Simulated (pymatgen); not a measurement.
# Sr₂FeO₃F: X-ray and neutron lines compared

Sr₂FeO₃F in the tetragonal space group I4mm, with a = 3.930 Å and c = 13.033 Å (computed by DFT). The two patterns below are simulations from the same structure, for Fe Kα radiation (1.9373 Å) and neutrons of 1.494 Å (without magnetic scattering). The axis d doesn’t depend on the wavelength, so lines of the same planes stand at the same place.

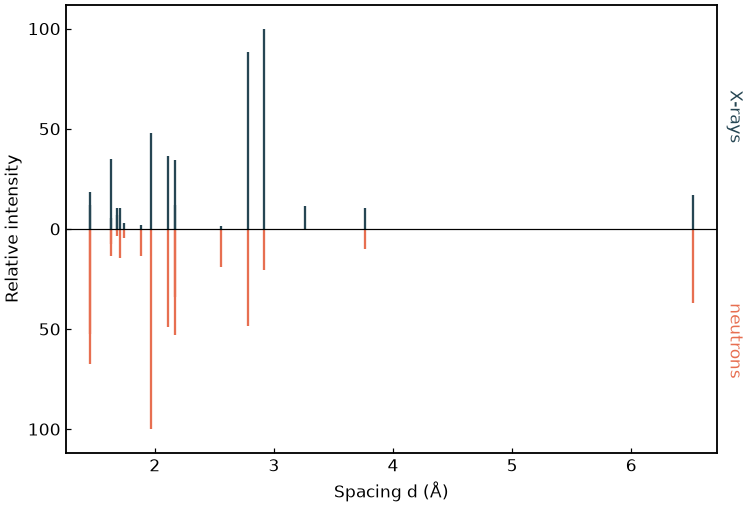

In the range that both cover, (103) (d = 2.914 Å) is the strongest line with X-rays and (200) (d = 1.965 Å) with neutrons. (206) goes from 12 % with X-rays to 67 % with neutrons. (103) goes from 100 % with X-rays to 20 % with neutrons. X-rays scatter from electrons, so Sr with 38 of them outweighs O with 8, and the atoms' scattering falls off towards small d. Neutrons scatter from nuclei, without such a fall-off, and with scattering lengths that have nothing to do with the number of electrons: 7.0 fm for Sr, 9.4 fm for Fe, 5.7 fm for F and 5.8 fm for O. Both patterns are scaled to their strongest line in the range shown; lines under about 0.5 % are missing. The structure is taken as given: this run doesn't tell whether it is the form that the compound takes at room conditions.

What the underlying runs cost (pymatgen, Sr2FeO3F), all on 1 thread of Arm Neoverse V2, shared host:

| run | wall time |
| --- | --- |
| X-ray powder pattern | 1.4 s |
| neutron powder pattern | 1.2 s |
